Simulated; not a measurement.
**AlP (singlet): RKS PBE0, RPA-PBE over a scan of the distance Al1–P2, 6-31G**

Aim: run AlP (singlet) with these functionals over a scan of the distance Al1–P2, and hold them against the top wave-function level at the same points.

The runs use an electronic-structure code, Gaussian basis; 6-31G, all electrons in the functionals, frozen cores in the correlation of double hybrids and RPA.

Plan: RKS PBE0, RPA-PBE, at 1.681 Å; 1.903 Å; 2.073 Å; 2.260 Å; 2.566 Å; 2.824 Å; 3.305 Å; 3.815 Å; 4.645 Å; 5.704 Å; 7.191 Å.

22 further runs of the same task are left out: 16 that didn't finish, 6 set aside as unsound or not needed.

## (1) What is computed

The geometry derives from a PBE0/def2-TZVP stationary point (not a proven minimum). One bond is set to the value named and the two fragments are kept rigid.

2 atoms, charge 0, spin multiplicity 1.

Atoms are counted from 1 here; the program's logs count them from 0.

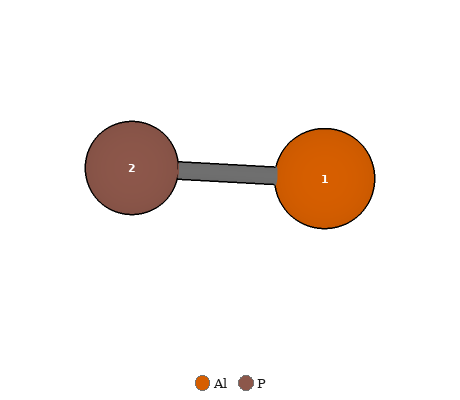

The structure; aluminium orange, phosphorus brown; atoms are numbered from 1 in the order of the file.

No dispersion term is added.

The geometry shown and the zero of energy belong to the point 2.073 Å. The yardstick, FCI, and other wave-function levels (R restricted, U unrestricted, valence and pair active spaces) come from earlier runs.

## (2) RKS PBE0, 1.681 Å

File in.yaml:

```yaml
crystal:
  periodic: [false, false, false]
  atoms:
    - {symbol: Al, position_ang: [0.000000, 0.000000, 0.000000]}
    - {symbol: P, position_ang: [0.000000, 0.000000, 1.681000]}
basis:
  gaussian: {orbitals: 6-31G}
hamiltonian: {xc: {name: PBE0}}
```

Started as:

```console
$ dft run in.yaml --threads 1 --pin off --events-out ev --progress --plain --max-ram 2393MiB
```

The log of the run:

```text
Functional definition: PBE0
  name "PBE0"
  cite "Adamo & Barone, J. Chem. Phys. 110, 6158 (1999) doi:10.1063/1.478522"
  cite "Perdew, Burke & Ernzerhof, Phys. Rev. Lett. 77, 3865 (1996) doi:10.1103/PhysRevLett.77.3865"
  parent pbe
  parameter a = 0.25
  parameter kappa = 0.804
  parameter beta = 0.06672455060314922
  exchange = (1 - a)*pbe_x(kappa = kappa, mu = beta*pi^2/3) + a*exact_x
  correlation = pbe_c(beta = beta)
281 factors; integrals over basis functions are off by at most 9.8e-5 eV
mean field evaluation 1: about -15865.9610 eV, gradient 3.3e1 eV
mean field evaluation 2: about -15829.3802 eV, gradient 8.6e1 eV
mean field evaluation 4: about -15870.9846 eV, gradient 1.9e0 eV
mean field evaluation 8: about -15871.0061 eV, gradient 2.5e-2 eV
mean field -15871.00611267 eV, -583.2487168862 hartree, gradient 1.3e-5 eV, S^2 0.000000; 0 other end points of the search recorded, 0 dependent functions left out
reference -15871.00613216 eV, -583.2487176025 hartree; 14, 14 occupied and 12, 12 virtual orbitals, 281 factors
Total energy: -15871.00613216 eV, -583.2487176025 hartree
```

Run time: 0.39 s. Hardware: 1 thread of Arm Neoverse V2, shared host.

## (3) RKS PBE0, 1.903 Å

File in.yaml:

```yaml
crystal:
  periodic: [false, false, false]
  atoms:
    - {symbol: Al, position_ang: [0.000000, 0.000000, 0.000000]}
    - {symbol: P, position_ang: [0.000000, 0.000000, 1.903000]}
basis:
  gaussian: {orbitals: 6-31G}
hamiltonian: {xc: {name: PBE0}}
```

The command is unchanged.

The log of the run:

```text
Functional definition: PBE0
  name "PBE0"
  cite "Adamo & Barone, J. Chem. Phys. 110, 6158 (1999) doi:10.1063/1.478522"
  cite "Perdew, Burke & Ernzerhof, Phys. Rev. Lett. 77, 3865 (1996) doi:10.1103/PhysRevLett.77.3865"
  parent pbe
  parameter a = 0.25
  parameter kappa = 0.804
  parameter beta = 0.06672455060314922
  exchange = (1 - a)*pbe_x(kappa = kappa, mu = beta*pi^2/3) + a*exact_x
  correlation = pbe_c(beta = beta)
278 factors; integrals over basis functions are off by at most 1.1e-4 eV
mean field evaluation 1: about -15868.3249 eV, gradient 3.2e1 eV
mean field evaluation 2: about -15822.1373 eV, gradient 9.0e1 eV
mean field evaluation 4: about -15873.6333 eV, gradient 1.5e0 eV
mean field evaluation 8: about -15873.6492 eV, gradient 7.3e-2 eV
mean field evaluation 16: about -15873.6011 eV, gradient 3.1e0 eV
mean field -15873.64917550 eV, -583.3458476539 hartree, gradient 1.7e-5 eV, S^2 0.000000; 1 other end points of the search recorded, 0 dependent functions left out
reference -15873.64919503 eV, -583.3458483714 hartree; 14, 14 occupied and 12, 12 virtual orbitals, 278 factors
Total energy: -15873.64919503 eV, -583.3458483714 hartree
```

Run time: 0.42 s. Hardware: 1 thread of Arm Neoverse V2, shared host.

## (4) RKS PBE0, 2.073 Å

File in.yaml:

```yaml
crystal:
  periodic: [false, false, false]
  atoms:
    - {symbol: Al, position_ang: [0.000000, 0.000000, 0.000000]}
    - {symbol: P, position_ang: [0.000000, 0.000000, 2.072600]}
basis:
  gaussian: {orbitals: 6-31G}
hamiltonian: {xc: {name: PBE0}}
```

Launched as before.

The log of the run:

```text
Functional definition: PBE0
  name "PBE0"
  cite "Adamo & Barone, J. Chem. Phys. 110, 6158 (1999) doi:10.1063/1.478522"
  cite "Perdew, Burke & Ernzerhof, Phys. Rev. Lett. 77, 3865 (1996) doi:10.1103/PhysRevLett.77.3865"
  parent pbe
  parameter a = 0.25
  parameter kappa = 0.804
  parameter beta = 0.06672455060314922
  exchange = (1 - a)*pbe_x(kappa = kappa, mu = beta*pi^2/3) + a*exact_x
  correlation = pbe_c(beta = beta)
278 factors; integrals over basis functions are off by at most 1.1e-4 eV
mean field evaluation 1: about -15868.6993 eV, gradient 3.2e1 eV
mean field evaluation 2: about -15815.8494 eV, gradient 9.2e1 eV
mean field evaluation 4: about -15874.2088 eV, gradient 1.5e0 eV
mean field evaluation 8: about -15874.2232 eV, gradient 1.2e-1 eV
mean field evaluation 16: about -15871.7371 eV, gradient 1.3e1 eV
mean field -15874.22328302 eV, -583.3669457158 hartree, gradient 9.4e-6 eV, S^2 0.000000; 4 other end points of the search recorded, 0 dependent functions left out
reference -15874.22330282 eV, -583.3669464438 hartree; 14, 14 occupied and 12, 12 virtual orbitals, 278 factors
Total energy: -15874.22330282 eV, -583.3669464438 hartree
```

Wall time 0.63 s (1 thread of Arm Neoverse V2, shared host).

## (5) RKS PBE0, 2.260 Å

File in.yaml:

```yaml
crystal:
  periodic: [false, false, false]
  atoms:
    - {symbol: Al, position_ang: [0.000000, 0.000000, 0.000000]}
    - {symbol: P, position_ang: [0.000000, 0.000000, 2.260000]}
basis:
  gaussian: {orbitals: 6-31G}
hamiltonian: {xc: {name: PBE0}}
```

Same command.

The log of the run, cut to the lines that bear on the results:

```text
Functional definition: PBE0
  name "PBE0"
  cite "Adamo & Barone, J. Chem. Phys. 110, 6158 (1999) doi:10.1063/1.478522"
  cite "Perdew, Burke & Ernzerhof, Phys. Rev. Lett. 77, 3865 (1996) doi:10.1103/PhysRevLett.77.3865"
  parent pbe
[...]
278 factors; integrals over basis functions are off by at most 1.1e-4 eV
[...]
mean field -15874.17890877 eV, -583.3653149925 hartree, gradient 1.5e-5 eV, S^2 0.000000; 8 other end points of the search recorded, 0 dependent functions left out
reference -15874.17892861 eV, -583.3653157216 hartree; 14, 14 occupied and 12, 12 virtual orbitals, 278 factors
Total energy: -15874.17892861 eV, -583.3653157216 hartree
```

It took 1.1 s on 1 thread of Arm Neoverse V2, shared host.

From 2.073 Å: +1.0 kcal/mol.

## (6) RKS PBE0, 2.566 Å

File in.yaml:

```yaml
crystal:
  periodic: [false, false, false]
  atoms:
    - {symbol: Al, position_ang: [0.000000, 0.000000, 0.000000]}
    - {symbol: P, position_ang: [0.000000, 0.000000, 2.566000]}
basis:
  gaussian: {orbitals: 6-31G}
hamiltonian: {xc: {name: PBE0}}
```

Same command.

The log of the run, cut to the lines that bear on the results:

```text
Functional definition: PBE0
  name "PBE0"
  cite "Adamo & Barone, J. Chem. Phys. 110, 6158 (1999) doi:10.1063/1.478522"
  cite "Perdew, Burke & Ernzerhof, Phys. Rev. Lett. 77, 3865 (1996) doi:10.1103/PhysRevLett.77.3865"
  parent pbe
[...]
278 factors; integrals over basis functions are off by at most 1.1e-4 eV
[...]
mean field -15873.97662080 eV, -583.3578810467 hartree, gradient 1.4e-6 eV, S^2 0.000000; 9 other end points of the search recorded, 0 dependent functions left out
reference -15873.97664165 eV, -583.3578818129 hartree; 14, 14 occupied and 12, 12 virtual orbitals, 278 factors
Total energy: -15873.97664165 eV, -583.3578818129 hartree
```

Run time: 1.8 s. Hardware: 1 thread of Arm Neoverse V2, shared host.

From 2.073 Å: +5.7 kcal/mol.

## (7) RKS PBE0, 2.824 Å

File in.yaml:

```yaml
crystal:
  periodic: [false, false, false]
  atoms:
    - {symbol: Al, position_ang: [0.000000, 0.000000, 0.000000]}
    - {symbol: P, position_ang: [0.000000, 0.000000, 2.824000]}
basis:
  gaussian: {orbitals: 6-31G}
hamiltonian: {xc: {name: PBE0}}
```

The command is unchanged.

The log of the run, cut to the lines that bear on the results:

```text
Functional definition: PBE0
  name "PBE0"
  cite "Adamo & Barone, J. Chem. Phys. 110, 6158 (1999) doi:10.1063/1.478522"
  cite "Perdew, Burke & Ernzerhof, Phys. Rev. Lett. 77, 3865 (1996) doi:10.1103/PhysRevLett.77.3865"
  parent pbe
[...]
278 factors; integrals over basis functions are off by at most 1.1e-4 eV
[...]
mean field -15873.76713702 eV, -583.3501826596 hartree, gradient 4.1e-6 eV, S^2 0.000000; 6 other end points of the search recorded, 0 dependent functions left out
reference -15873.76715805 eV, -583.3501834324 hartree; 14, 14 occupied and 12, 12 virtual orbitals, 278 factors
Total energy: -15873.76715805 eV, -583.3501834324 hartree
```

Wall time 1.2 s (1 thread of Arm Neoverse V2, shared host).

From 2.073 Å: +10.5 kcal/mol.

## (8) RKS PBE0, 3.305 Å

File in.yaml:

```yaml
crystal:
  periodic: [false, false, false]
  atoms:
    - {symbol: Al, position_ang: [0.000000, 0.000000, 0.000000]}
    - {symbol: P, position_ang: [0.000000, 0.000000, 3.305000]}
basis:
  gaussian: {orbitals: 6-31G}
hamiltonian: {xc: {name: PBE0}}
```

The command is unchanged.

The log of the run:

```text
Functional definition: PBE0
  name "PBE0"
  cite "Adamo & Barone, J. Chem. Phys. 110, 6158 (1999) doi:10.1063/1.478522"
  cite "Perdew, Burke & Ernzerhof, Phys. Rev. Lett. 77, 3865 (1996) doi:10.1103/PhysRevLett.77.3865"
  parent pbe
  parameter a = 0.25
  parameter kappa = 0.804
  parameter beta = 0.06672455060314922
  exchange = (1 - a)*pbe_x(kappa = kappa, mu = beta*pi^2/3) + a*exact_x
  correlation = pbe_c(beta = beta)
278 factors; integrals over basis functions are off by at most 1.2e-4 eV
mean field evaluation 1: about -15871.4619 eV, gradient 1.4e1 eV
mean field evaluation 2: about -15837.8147 eV, gradient 6.2e1 eV
mean field evaluation 4: about -15873.0652 eV, gradient 4.0e-1 eV
mean field evaluation 8: about -15873.0657 eV, gradient 7.1e-2 eV
mean field evaluation 16: about -15873.0657 eV, gradient 1.9e-5 eV
mean field -15873.06570386 eV, -583.3244054664 hartree, gradient 1.9e-5 eV, S^2 0.000000; 2 other end points of the search recorded, 0 dependent functions left out
reference -15873.06572556 eV, -583.3244062639 hartree; 14, 14 occupied and 12, 12 virtual orbitals, 278 factors
Total energy: -15873.06572556 eV, -583.3244062639 hartree
```

Wall time 0.57 s (1 thread of Arm Neoverse V2, shared host).

From 2.073 Å: +26.7 kcal/mol.

## (9) RKS PBE0, 3.815 Å

File in.yaml:

```yaml
crystal:
  periodic: [false, false, false]
  atoms:
    - {symbol: Al, position_ang: [0.000000, 0.000000, 0.000000]}
    - {symbol: P, position_ang: [0.000000, 0.000000, 3.815000]}
basis:
  gaussian: {orbitals: 6-31G}
hamiltonian: {xc: {name: PBE0}}
```

Same command.

The log of the run, cut to the lines that bear on the results:

```text
Functional definition: PBE0
  name "PBE0"
  cite "Adamo & Barone, J. Chem. Phys. 110, 6158 (1999) doi:10.1063/1.478522"
  cite "Perdew, Burke & Ernzerhof, Phys. Rev. Lett. 77, 3865 (1996) doi:10.1103/PhysRevLett.77.3865"
  parent pbe
[...]
278 factors; integrals over basis functions are off by at most 1.3e-4 eV
[...]
mean field -15872.31762316 eV, -583.2969140078 hartree, gradient 4.2e-5 eV, S^2 0.000000; 3 other end points of the search recorded, 0 dependent functions left out
reference -15872.31764564 eV, -583.2969148341 hartree; 14, 14 occupied and 12, 12 virtual orbitals, 278 factors
Total energy: -15872.31764564 eV, -583.2969148341 hartree
```

It took 0.81 s on 1 thread of Arm Neoverse V2, shared host.

From 2.073 Å: +43.9 kcal/mol.

## (10) RKS PBE0, 4.645 Å

File in.yaml:

```yaml
crystal:
  periodic: [false, false, false]
  atoms:
    - {symbol: Al, position_ang: [0.000000, 0.000000, 0.000000]}
    - {symbol: P, position_ang: [0.000000, 0.000000, 4.645000]}
basis:
  gaussian: {orbitals: 6-31G}
hamiltonian: {xc: {name: PBE0}}
```

The command is unchanged.

The log of the run, cut to the lines that bear on the results:

```text
Functional definition: PBE0
  name "PBE0"
  cite "Adamo & Barone, J. Chem. Phys. 110, 6158 (1999) doi:10.1063/1.478522"
  cite "Perdew, Burke & Ernzerhof, Phys. Rev. Lett. 77, 3865 (1996) doi:10.1103/PhysRevLett.77.3865"
  parent pbe
[...]
278 factors; integrals over basis functions are off by at most 1.8e-4 eV
[...]
mean field -15871.42700929 eV, -583.2641845516 hartree, gradient 2.1e-5 eV, S^2 0.000000; 11 other end points of the search recorded, 0 dependent functions left out
reference -15871.42703305 eV, -583.2641854249 hartree; 14, 14 occupied and 12, 12 virtual orbitals, 278 factors
Total energy: -15871.42703305 eV, -583.2641854249 hartree
```

It took 2 s on 1 thread of Arm Neoverse V2, shared host.

From 2.073 Å: +64.5 kcal/mol.

## (11) RKS PBE0, 5.704 Å

File in.yaml:

```yaml
crystal:
  periodic: [false, false, false]
  atoms:
    - {symbol: Al, position_ang: [0.000000, 0.000000, 0.000000]}
    - {symbol: P, position_ang: [0.000000, 0.000000, 5.704000]}
basis:
  gaussian: {orbitals: 6-31G}
hamiltonian: {xc: {name: PBE0}}
```

The command is unchanged.

The log of the run, cut to the lines that bear on the results:

```text
Functional definition: PBE0
  name "PBE0"
  cite "Adamo & Barone, J. Chem. Phys. 110, 6158 (1999) doi:10.1063/1.478522"
  cite "Perdew, Burke & Ernzerhof, Phys. Rev. Lett. 77, 3865 (1996) doi:10.1103/PhysRevLett.77.3865"
  parent pbe
[...]
278 factors; integrals over basis functions are off by at most 3.6e-4 eV
[...]
mean field -15870.82105189 eV, -583.2419160281 hartree, gradient 1.4e-5 eV, S^2 0.000000; 7 other end points of the search recorded, 0 dependent functions left out
reference -15870.82107772 eV, -583.2419169774 hartree; 14, 14 occupied and 12, 12 virtual orbitals, 278 factors
Total energy: -15870.82107772 eV, -583.2419169774 hartree
```

Run time: 1.9 s. Hardware: 1 thread of Arm Neoverse V2, shared host.

From 2.073 Å: +78.5 kcal/mol.

## (12) RKS PBE0, 7.191 Å

File in.yaml:

```yaml
crystal:
  periodic: [false, false, false]
  atoms:
    - {symbol: Al, position_ang: [0.000000, 0.000000, 0.000000]}
    - {symbol: P, position_ang: [0.000000, 0.000000, 7.191000]}
basis:
  gaussian: {orbitals: 6-31G}
hamiltonian: {xc: {name: PBE0}}
```

Same command.

The log of the run, cut to the lines that bear on the results:

```text
Functional definition: PBE0
  name "PBE0"
  cite "Adamo & Barone, J. Chem. Phys. 110, 6158 (1999) doi:10.1063/1.478522"
  cite "Perdew, Burke & Ernzerhof, Phys. Rev. Lett. 77, 3865 (1996) doi:10.1103/PhysRevLett.77.3865"
  parent pbe
[...]
278 factors; integrals over basis functions are off by at most 1.8e-4 eV
[...]
mean field -15870.48323014 eV, -583.2295013077 hartree, gradient 1.0e-6 eV, S^2 0.000000; 6 other end points of the search recorded, 0 dependent functions left out
reference -15870.48325739 eV, -583.2295023090 hartree; 14, 14 occupied and 12, 12 virtual orbitals, 278 factors
Total energy: -15870.48325739 eV, -583.2295023090 hartree
```

It took 1.5 s on 1 thread of Arm Neoverse V2, shared host.

From 2.073 Å: +86.2 kcal/mol.

## (13) RPA-PBE, 1.681 Å

File in.yaml:

```yaml
crystal:
  periodic: [false, false, false]
  atoms:
    - {symbol: Al, position_ang: [0.000000, 0.000000, 0.000000]}
    - {symbol: P, position_ang: [0.000000, 0.000000, 1.681000]}
basis:
  gaussian: {orbitals: 6-31G}
magnetization: {spin_polarized: true, initial_magnetization: 0}
hamiltonian: {xc: {name: PBE}}
correlation: {method: rpa, electrons: outside_noble_gas}
```

Launched as before.

The log of the run, cut to the lines that bear on the results:

```text
Functional definition: PBE
  name "PBE"
  cite "Perdew, Burke & Ernzerhof, Phys. Rev. Lett. 77, 3865 (1996) doi:10.1103/PhysRevLett.77.3865"
  parent pbe
[...]
281 factors; integrals over basis functions are off by at most 9.8e-5 eV
[...]
mean field -15869.87976574 eV, -583.2073244002 hartree, gradient 9.3e-7 eV, S^2 0.000000; 7 other end points of the search recorded, 0 dependent functions left out
10 core orbitals not correlated: weight in the atoms' cores, before any rotation towards them, 0.999 or more for the frozen orbitals, at most 0.000 for the correlated occupied ones
reference -15846.00860270 eV, -582.3300753387 hartree; 4, 4 occupied and 12, 12 virtual orbitals, 281 factors
Total energy: -15850.94233060 eV, -582.5113864948 hartree
```

It took 2 s on 1 thread of Arm Neoverse V2, shared host.

From the report: ⟨S²⟩ of the determinant 0.000 (pure singlet: 0.00).

## (14) RPA-PBE, 1.903 Å

in.yaml: that of step 13 with these lines changed.

```diff
@@ -4,3 +4,3 @@
     - {symbol: Al, position_ang: [0.000000, 0.000000, 0.000000]}
-    - {symbol: P, position_ang: [0.000000, 0.000000, 1.681000]}
+    - {symbol: P, position_ang: [0.000000, 0.000000, 1.903000]}
 basis:
```

Launched as before.

The log of the run, cut to the lines that bear on the results:

```text
Functional definition: PBE
  name "PBE"
  cite "Perdew, Burke & Ernzerhof, Phys. Rev. Lett. 77, 3865 (1996) doi:10.1103/PhysRevLett.77.3865"
  parent pbe
[...]
278 factors; integrals over basis functions are off by at most 1.1e-4 eV
[...]
mean field -15872.65604580 eV, -583.3093508106 hartree, gradient 8.6e-6 eV, S^2 0.516000; 20 other end points of the search recorded, 0 dependent functions left out
10 core orbitals not correlated: weight in the atoms' cores, before any rotation towards them, 1.000 or more for the frozen orbitals, at most 0.000 for the correlated occupied ones
reference -15849.08041443 eV, -582.4429623377 hartree; 4, 4 occupied and 12, 12 virtual orbitals, 278 factors
Total energy: -15853.81650740 eV, -582.6170105442 hartree
```

It took 4.8 s on 1 thread of Arm Neoverse V2, shared host.

From the report: ⟨S²⟩ of the determinant 0.516 (pure singlet: 0.00). The determinant is far from a pure spin state, so its energy mixes those of several spin states (harmless only where they are near-degenerate, as at dissociation).

## (15) RPA-PBE, 2.073 Å

in.yaml: that of step 14 with these lines changed.

```diff
@@ -4,3 +4,3 @@
     - {symbol: Al, position_ang: [0.000000, 0.000000, 0.000000]}
-    - {symbol: P, position_ang: [0.000000, 0.000000, 1.903000]}
+    - {symbol: P, position_ang: [0.000000, 0.000000, 2.072600]}
 basis:
```

The command is unchanged.

The log of the run, cut to the lines that bear on the results:

```text
Functional definition: PBE
  name "PBE"
  cite "Perdew, Burke & Ernzerhof, Phys. Rev. Lett. 77, 3865 (1996) doi:10.1103/PhysRevLett.77.3865"
  parent pbe
[...]
278 factors; integrals over basis functions are off by at most 1.1e-4 eV
[...]
mean field -15873.45197120 eV, -583.3386005295 hartree, gradient 9.1e-9 eV, S^2 0.812535; 19 other end points of the search recorded, 0 dependent functions left out
10 core orbitals not correlated: weight in the atoms' cores, before any rotation towards them, 1.000 or more for the frozen orbitals, at most 0.000 for the correlated occupied ones
reference -15850.11709717 eV, -582.4810597258 hartree; 4, 4 occupied and 12, 12 virtual orbitals, 278 factors
Total energy: -15854.72018360 eV, -582.6502200318 hartree
```

It took 8.5 s on 1 thread of Arm Neoverse V2, shared host.

From the report: ⟨S²⟩ of the determinant 0.813 (pure singlet: 0.00). The determinant is far from a pure spin state, so its energy mixes those of several spin states (harmless only where they are near-degenerate, as at dissociation).

## (16) RPA-PBE, 2.260 Å

in.yaml: that of step 15 with these lines changed.

```diff
@@ -4,3 +4,3 @@
     - {symbol: Al, position_ang: [0.000000, 0.000000, 0.000000]}
-    - {symbol: P, position_ang: [0.000000, 0.000000, 2.072600]}
+    - {symbol: P, position_ang: [0.000000, 0.000000, 2.260000]}
 basis:
```

Same command.

The log of the run, cut to the lines that bear on the results:

```text
Functional definition: PBE
  name "PBE"
  cite "Perdew, Burke & Ernzerhof, Phys. Rev. Lett. 77, 3865 (1996) doi:10.1103/PhysRevLett.77.3865"
  parent pbe
[...]
278 factors; integrals over basis functions are off by at most 1.1e-4 eV
[...]
mean field -15873.77129690 eV, -583.3503355326 hartree, gradient 9.7e-7 eV, S^2 1.012628; 18 other end points of the search recorded, 0 dependent functions left out
10 core orbitals not correlated: weight in the atoms' cores, before any rotation towards them, 1.000 or more for the frozen orbitals, at most 0.000 for the correlated occupied ones
reference -15851.04852088 eV, -582.5152889159 hartree; 4, 4 occupied and 12, 12 virtual orbitals, 278 factors
Total energy: -15855.12187110 eV, -582.6649817753 hartree
```

It took 7.5 s on 1 thread of Arm Neoverse V2, shared host.

From the report: ⟨S²⟩ of the determinant 1.013 (pure singlet: 0.00). The determinant is far from a pure spin state, so its energy mixes those of several spin states (harmless only where they are near-degenerate, as at dissociation).

From 2.073 Å: -9.3 kcal/mol.

## (17) RPA-PBE, 2.566 Å

in.yaml: that of step 16 with these lines changed.

```diff
@@ -4,3 +4,3 @@
     - {symbol: Al, position_ang: [0.000000, 0.000000, 0.000000]}
-    - {symbol: P, position_ang: [0.000000, 0.000000, 2.260000]}
+    - {symbol: P, position_ang: [0.000000, 0.000000, 2.566000]}
 basis:
```

Launched as before.

The log of the run, cut to the lines that bear on the results:

```text
Functional definition: PBE
  name "PBE"
  cite "Perdew, Burke & Ernzerhof, Phys. Rev. Lett. 77, 3865 (1996) doi:10.1103/PhysRevLett.77.3865"
  parent pbe
[...]
278 factors; integrals over basis functions are off by at most 1.1e-4 eV
[...]
mean field -15873.58753707 eV, -583.3435824833 hartree, gradient 1.1e-6 eV, S^2 1.001151; 20 other end points of the search recorded, 0 dependent functions left out
10 core orbitals not correlated: weight in the atoms' cores, before any rotation towards them, 1.000 or more for the frozen orbitals, at most 0.000 for the correlated occupied ones
reference -15851.36131696 eV, -582.5267839598 hartree; 4, 4 occupied and 12, 12 virtual orbitals, 278 factors
Total energy: -15855.18075000 eV, -582.6671455350 hartree
```

Wall time 12 s (1 thread of Arm Neoverse V2, shared host).

From the report: ⟨S²⟩ of the determinant 1.001 (pure singlet: 0.00). The determinant is far from a pure spin state, so its energy mixes those of several spin states (harmless only where they are near-degenerate, as at dissociation).

From 2.073 Å: -10.6 kcal/mol.

(Continued in part 2 of 2.)
